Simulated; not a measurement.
# SnO₂: electron bands under strain

Cassiterite (SnO₂) in the tetragonal space group P4₂/mnm; a = 4.738 Å and c = 3.187 Å. Calculated with the LDA functional (a plane-wave cutoff of 420 eV and 4 × 4 × 6 k-points). Changes of the cell edges count from the unstrained cell. Each panel has its zero at its own valence-band top.

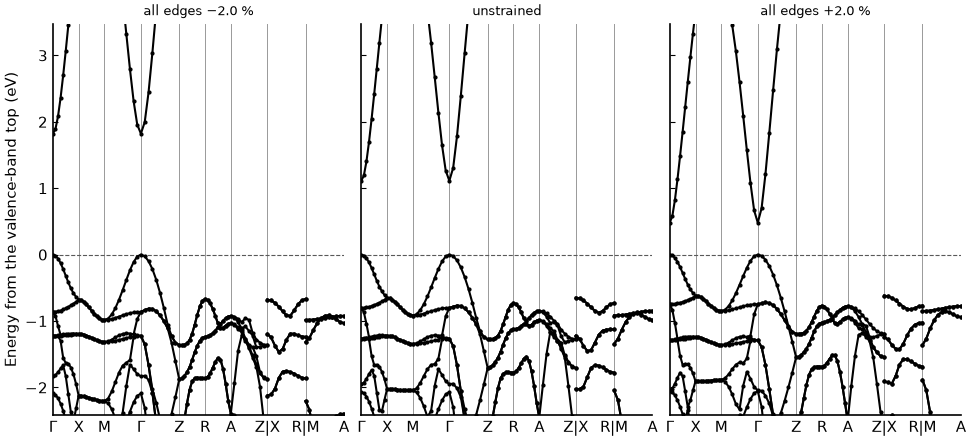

| cell | gap on the path (eV) | smallest vertical gap (eV) | valence top | conduction bottom |
| --- | --- | --- | --- | --- |
| all edges −2.0 % | 1.82 | 1.82 | Γ | Γ |
| unstrained | 1.11 | 1.11 | Γ | Γ |
| all edges +2.0 % | 0.48 | 0.48 | Γ | Γ |

The gap on this path is largest at all edges −2.0 %, 1.82 eV, and smallest at all edges +2.0 %, 0.48 eV. LDA as a rule gives too small a gap, so the measured one is probably larger. Spin–orbit coupling is left out; with Sn in the crystal it would split and shift some of these bands, gaps included.

Wall times of the underlying runs (SCF and bands, LDA, SnO2, 6 atoms, k-mesh 4×4×6, cutoff 420 eV): 3 runs, 1.3 to 1.5 s each, on 1 × NVIDIA GB200 (shared by up to 2 runs) with 16 threads of Arm Neoverse V2, shared host.
